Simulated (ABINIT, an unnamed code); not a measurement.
# Aluminum: heat capacity C_V against temperature, fitted and tested on a withheld row

System: Aluminum, 1 Al in the cell, space group Fm-3m. Cell as run: a = 2.812, b = 2.812, c = 2.812 Å, angles 60.0, 60.0, 60.0°, 1 atoms.

Method: DFT LDA, scalar-relativistic, plane waves, PseudoDojo norm-conserving pseudopotentials (ABINIT 10.8.3). Settings shared by all rows: cutoff 16 Ha, 16×16×16 k-mesh, nonlocal form spherical harmonics, Gaussian occupations, smearing width 0.01 Ha, 4×4×4 q-mesh, DOS mesh 20×20×20. These are harmonic frequencies at zero temperature: anharmonic shifts and linewidths and thermal expansion are left out. The cutoff lies under the value recommended for these files.

Harmonic thermodynamic functions per atom, summed over the density of states scaled to three modes an atom; melting is ignored.

Results; the value marked ? is withheld:

| temperature (K) | heat capacity C_V (J/mol-atom/K) |
| --- | --- |
| 0 | 0.00 |
| 50 | 3.31 |
| 100 | 12.21 |
| 200 | 20.31 |
| 300 | ? |
| 400 | 23.64 |
| 500 | 24.10 |
| 600 | 24.35 |
| 700 | 24.51 |
| 800 | 24.61 |
| 900 | 24.68 |
| 1000 | 24.73 |

Q: Choose a law, fit it, and give the withheld heat capacity C_V (temperature = 300 K).

**Law.** At high temperature the harmonic heat capacity approaches 3R as C_V = 3R (1 − Θ²/20T² + b/T⁴), a parabola in 1/T², with Θ the second-moment Debye temperature. Only rows above 0.85 × 3R are used. In symbols, C_V = c0 + c1 w + c2 w², w = 10⁴/T², with heat capacity C_V in J/mol-atom/K.

**Fit.** Least squares on 7 rows gives c0 = 24.9461, c1 = -21.7197 and c2 = 13.2231.

| temperature (K) | w | computed | fit | computed − fit |
| --- | --- | --- | --- | --- |
| 400 | 0.0625 | 23.64 | 23.640 | 0.000 |
| 500 | 0.04 | 24.10 | 24.098 | 0.002 |
| 600 | 0.027778 | 24.35 | 24.353 | -0.003 |
| 700 | 0.020408 | 24.51 | 24.508 | 0.002 |
| 800 | 0.015625 | 24.61 | 24.610 | 0.000 |
| 900 | 0.012346 | 24.68 | 24.680 | 0.000 |
| 1000 | 0.01 | 24.73 | 24.730 | 0.000 |

The intercept, 24.95, stands against 3R = 24.94 J/(mol K). From the linear term, Θ = √(−20 × 10⁴ c1 / c0) = 417 K.

**Prediction.** At temperature = 300 K, w = 0.11111, so the law predicts 22.696 J/mol-atom/K. The computed value is 22.70 J/mol-atom/K, within one unit of its last digit of the prediction. The row lies beyond the fitted rows, so this is an extrapolation. The miss is of the size of the rounding of the printed values.

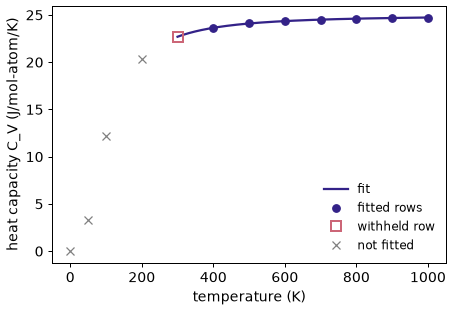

The rows, the fitted law and the withheld row.

Wall times in the study that this comes from, which may hold more runs than are used here (ABINIT, LDA, Al, 1 atom, k-mesh 16×16×16, cutoff 16 Ha), on shared hosts:

| run | q-mesh | hardware | wall time |
| --- | --- | --- | --- |
| single point | – | 2 MPI ranks of Intel Xeon at 2.70GHz | 5.7 s |
| phonons by linear response | 4×4×4 | 2 MPI ranks of Intel Xeon at 2.70GHz | 11 min |
| phonon density of states | 4×4×4 | 1 thread of Intel Xeon at 2.70GHz | 1 s |

Each time is that of one step. Some steps read the files of earlier runs, which need not all be listed here.

[Hosts, paths, dates, database ids (printed as entryN), source tags and the programs' standing remarks are cut or masked in the printed files.]
